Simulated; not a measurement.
Single-point calculation, with input and output: CaAlSiH

System: CaAlSiH (Cm, 4 atoms in the cell).
Method: DFT PBEsol, scalar-relativistic, plane waves, PAW, no spin polarisation.

The structure derives from a Materials Project entry. Figures and captions count atoms from 1; the log counts them from 0 in places.

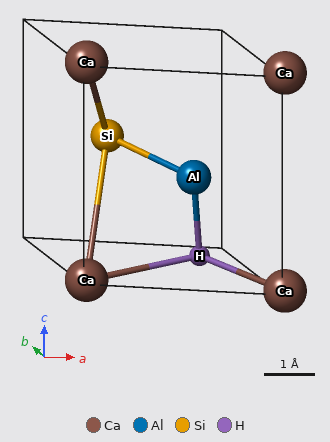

*The input geometry (ball-and-stick view of the cell of the calculation, seen slightly off an axis).*

### The input
```yaml
crystal:
  lattice:
    - [4.1231916073, 0.0, 0.0]
    - [-2.0615958037, 3.5707886766, 0.0]
    - [0.0, 0.0, 4.5518143652]
  atoms:
    - { symbol: Ca, position: [1.0369435327, 0.0738870655, 0.0047868155] }
    - { symbol: Al, position: [0.6403243627, 0.2806487254, 0.4620182021] }
    - { symbol: Si, position: [0.3042355623, 0.6084711246, 0.5655950739] }
    - { symbol: H, position: [0.7136348033, 0.4272696066, 0.0742999084] }
basis:
  ecutwfc: 520.0
kpoints:
  mp_grid: { grid: [9, 9, 8] }
hamiltonian:
  xc: pbesol
scf:
  occupations: { method: gaussian, width: 0.03 }
output:
  forces: true
  stress: true
  eigenvalues: true
  write_density: true
  write_potential: true
  elf: true
  volumetric_format: npy
```

Machine: 1 thread of Arm Neoverse V1, 24 GiB of memory available, shared host.

Launch command:
```bash
dft run input.yaml --threads 1 --pin off --max-ram 2048MiB --backend cpu --events-out ev --progress --plain --runs-dir out
```

### The program's output
```
Engine: dft, aarch64-unknown-linux-gnu
Pseudopotentials: kind: paw
Pseudopotential: Ca, paw, valence charge 10, recommended cutoff 420 eV (normal), Ca.paw
Pseudopotential: Al, paw, valence charge 3, recommended cutoff 420 eV (normal), Al.paw
Pseudopotential: Si, paw, valence charge 4, recommended cutoff 420 eV (normal), Si.paw
Pseudopotential: H, paw, valence charge 1, recommended cutoff 420 eV (normal), H.paw
Functional definition: PBEsol
  exchange = pbesol_x
  correlation = pbesol_c
Crystal: 4 atoms, lattice volume = 67.017 Å³
Basis set: ecut = 520 eV, 1847 PW (Γ), exchange–correlation on 64×64×72 points (8 copies of the dense FFT grid, shifted against one another)
Bands: 13, of which v1, the nominal top of the filled ones, is band 9 counted from 1 (8 counted from 0)
Symmetry: 2 space group operations
Space group: Cm (ITA 8), of the structure as read, at distance tolerance 4.1e-5 Å
k-points: 185 of 648 (time reversal used)
Non-local potential: Ca, projectors of the file, l = 0: 3, l = 1: 2, l = 2: 2
Non-local potential: Al, projectors of the file, l = 0: 2, l = 1: 2, l = 2: 1
Non-local potential: Si, projectors of the file, l = 0: 2, l = 1: 2, l = 2: 2
Non-local potential: H, projectors of the file, l = 0: 2, l = 1: 1
PAW form: soft (Blöchl's): semilocal exchange-correlation on the pseudo side does not see the compensation charge
PAW frozen core: Ca, regenerated for the run's functional, and the local potential with it (the file was generated under x = pbe(κ = 0.804, μ = 0.2195149727645171), c = pbe(β = 0.06672455060314922))
PAW frozen core: Al, regenerated for the run's functional, and the local potential with it (the file was generated under x = pbe(κ = 0.804, μ = 0.2195149727645171), c = pbe(β = 0.06672455060314922))
PAW frozen core: Si, regenerated for the run's functional, and the local potential with it (the file was generated under x = pbe(κ = 0.804, μ = 0.2195149727645171), c = pbe(β = 0.06672455060314922))
PAW one-centre angular grid: Ca, 110 points (default); XC on 64 Gauss nodes
PAW one-centre angular grid: Al, 110 points (default); XC on 64 Gauss nodes
PAW one-centre angular grid: Si, 110 points (default); XC on 64 Gauss nodes
PAW one-centre angular grid: H, 110 points (default); XC on 64 Gauss nodes
Initial density: superposition of atomic densities (neutral atoms: chi_scale 0, normalization atom), corrected by the library's trained network
Initial wavefunctions: pseudopotential atomic-orbital guess
Functional: x = pbesol(κ = 0.804, μ = 0.12345679012345678), c = pbesol(β = 0.046)
SCF iter   1: F=—  HF=-2956.656148 eV  |F-HF|=—  |Δ(HF+E_count)|=         —  Δρ=4.78e-3  dr2=1.63e-2  ethr=1.77e-3  ⟨swp⟩=7.3  Hψ=17804  notcnv=0
preconditioner: auto → none  [insulator: Δε(μ)=0.189 eV  Ē_g=6.756 eV  σ=0.030 eV  W_gap=0.75  n_scr=8 (ndim 8)  ℏωp=14.3 eV  f_vac=0.000  D(μ)=0.18/eV (n_scr^D=0)  ε∞_Penn≈5.5]
SCF iter   2: F=—  HF=-2956.651137 eV  |F-HF|=—  |Δ(HF+E_count)|=   5.01e-3  Δρ=1.67e-3  dr2=1.65e-3  ethr=9.07e-5  ⟨swp⟩=2.8  Hψ=5468  notcnv=0
SCF iter   3: F=—  HF=-2956.650808 eV  |F-HF|=—  |Δ(HF+E_count)|=   3.29e-4  Δρ=3.39e-4  dr2=1.22e-4  ethr=9.15e-6  ⟨swp⟩=2.0  Hψ=3174  notcnv=0
SCF iter   4: F=—  HF=-2956.650783 eV  |F-HF|=—  |Δ(HF+E_count)|=   2.45e-5  Δρ=1.39e-4  dr2=9.69e-6  ethr=6.75e-7  ⟨swp⟩=2.0  Hψ=3303  notcnv=0
SCF iter   5: F=—  HF=-2956.650779 eV  |F-HF|=—  |Δ(HF+E_count)|=   4.37e-6  Δρ=3.88e-5  dr2=1.25e-6  ethr=5.38e-8  ⟨swp⟩=2.0  Hψ=3880  notcnv=0
SCF iter   6: F=-2956.650779 eV  HF=-2956.650779 eV  |F-HF|=1.30e-9  |Δ(HF+E_count)|=   2.17e-7  Δρ=7.99e-6  dr2=3.13e-8  ethr=5.56e-10  ⟨swp⟩=6.0  Hψ=14690  notcnv=0
SCF 1 converged in 6 iterations: F = -2956.650779 eV  dr2 = 3.13e-8
  greatest PAW one-centre occupation: 0.995 electrons in one spin orbital (limit 2), on the Ca atom at site 0 (counted from 0), in its partial waves of l = 0
```

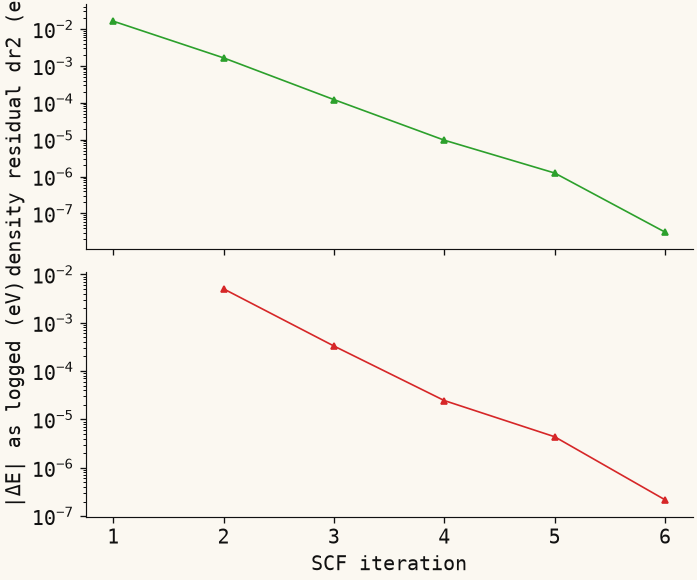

*Convergence of the self-consistent field: density residual dr2 and size of the energy change against the SCF iteration.*

The residual falls at every step.

```
SCF converged after 6 iterations
Free energy (F): -2956.650779 eV
Harris-Foulkes:  -2956.650779 eV  (|F-HF|=1.30e-9)
Internal energy: -2956.650695 eV  (E = F + TS)
E sigma→0 (E₀):  -2956.650737 eV
Entropy (-TS):   -0.000083 eV (-0.021 meV/atom)
Fermi energy:    7.283097 eV
--- Per-component energies (eV) ---
  E_band       = -126.708328
  E_kinetic    = 355.754634
  E_local      = -821.580866  (includes V_loc(G=0)·N_el)
  E_nonlocal   = 103.150808
  E_hartree    = 283.181613
  E_xc         = -239.363927
  E_vxc        = -258.645943  (∫ρ·V_xc dr)
  E_paw        = -1791.224605  (= ΣΔE_a)
  E_vpaw       = -71.748192  (= ΣTr[D̂ρ^β])
  E_aug_tail   = -0.000299  (compensation charges beyond the density's cutoff)
  E_ewald      = -846.737548
  E_core_change = 0.169494  (= ΣΔE_core)
  E_smearing   = -0.000083  (= −TS)
  E_closure    = -0.000000  (closes the sum)
  Σ components = -2956.650779   (vs F -2956.650779, Δ=0.00e0)
--- Forces (eV/Å), atoms counted from 1 ---
  atom   1  Ca     0.00000000    -0.98326304     0.15842794
  atom   2  Al    -0.00000000     0.54860964    -0.11427651
  atom   3  Si    -0.00000000     1.19611657    -0.25814884
  atom   4  H      0.00000000    -0.76149601     0.21402534
  max |Σ_I F_I| component: 3.28e-5 eV/Å
--- Stress (GPa, compression-positive) ---
        4.057942       0.000000       0.000000
        0.000000      -2.492341      -0.215440
        0.000000      -0.215442       3.287992
  P = ⅓ Tr σ = 1.6179 GPa (16.179 kbar)
--- Band table (eV; the first three rows and the last of 185) ---
  k-point 0: bands = ["-33.5755", "-14.7730", "-14.6700", "-14.6380", "-2.9640", "2.8932", "5.2709", "6.0651", "6.2009", "8.1459", "9.5837", "9.8110", "10.4985"]
  k-point 1: bands = ["-33.5754", "-14.7777", "-14.6698", "-14.6376", "-2.8777", "2.4618", "5.6610", "6.1224", "6.2380", "8.2328", "9.3390", "9.3771", "10.8494"]
  k-point 2: bands = ["-33.5751", "-14.7892", "-14.6691", "-14.6369", "-2.6430", "1.6573", "6.2319", "6.2750", "6.4645", "8.4504", "8.8358", "9.1941", "10.2267"]
  k-point 184: bands = ["-33.5696", "-14.7877", "-14.7357", "-14.6648", "-0.9729", "1.4471", "2.7083", "4.3078", "5.2253", "9.1165", "9.8170", "10.5038", "11.0868"]
```

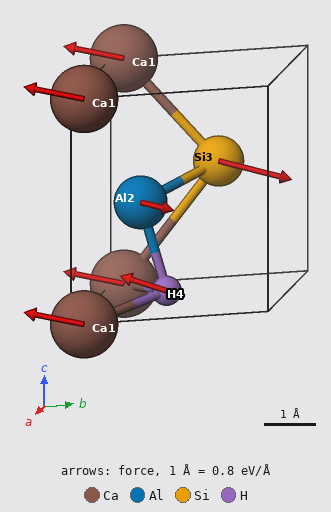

*Forces on the atoms as red arrows (ball-and-stick view of the cell of the calculation, seen slightly off an axis; atoms are numbered from 1 in the order of the input).*

The largest act on Si3 (1.22 eV/Å); Ca1 (1.00 eV/Å); H4 (0.79 eV/Å); Al2 (0.56 eV/Å). The geometry is not a stationary point of this energy.

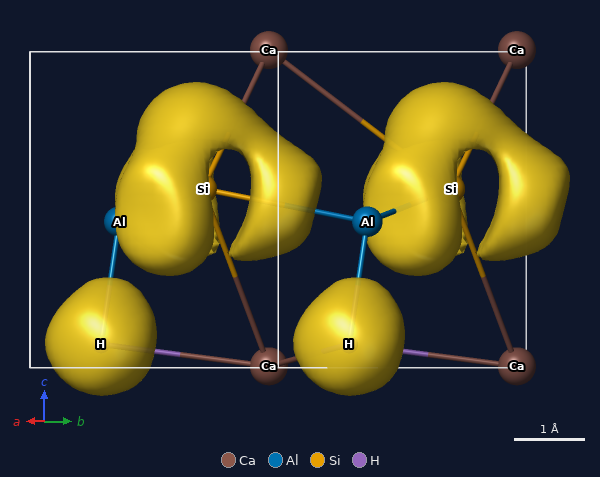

*Isosurface of the ELF at 0.75 (yellow), seen along [110]. Only the valence region is drawn (cores and ρ < 0.01 e/Å³ removed). Sticks mark near contacts. The outline is the cell set on symmetry axes.*

Profiles from the grid: Al–H (1.84 Å): the ELF climbs to about 1 towards the hydrogen, as it does in any bond to H. Ca–H (2.33 Å): the ELF climbs to about 1 towards the hydrogen. The fields are those of the smooth PAW valence density.

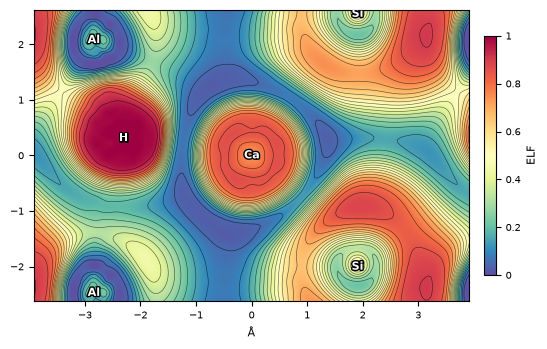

*ELF on the (010) plane of the conventional cell.*

The section cuts through Ca, Al, Si and H sites. Al–H (1.84 Å): the ELF climbs to about 1 towards the hydrogen. Ca–H (2.33 Å): the ELF climbs to about 1 towards the hydrogen. Ca–Si (2.76 Å): the ELF is about 0.30 at the midpoint (a polar contact without a shared pair, in a metal). Ca–Si (3.19 Å): the ELF is about 0.40 at the midpoint; a polar contact without a shared pair, in a metal. The strong features right at Ca lie inside the PAW spheres (semicore, d or f shells) and say nothing about bonding.

### Key numbers

| quantity | value |
| --- | --- |
| outcome | converged |
| space group (tolerance 0.01 Å) | Cm (8) |
| electrons treated | 18 |
| free energy | −2956.6508 eV |
| Fermi energy | 7.283 eV |
| gap on the k-point mesh | none (metallic) |
| pressure | 1.62 GPa |
| largest force (length of the vector) | 1.224 eV/Å |
| wall time | 32 s |
| peak memory | 0.52 GiB |
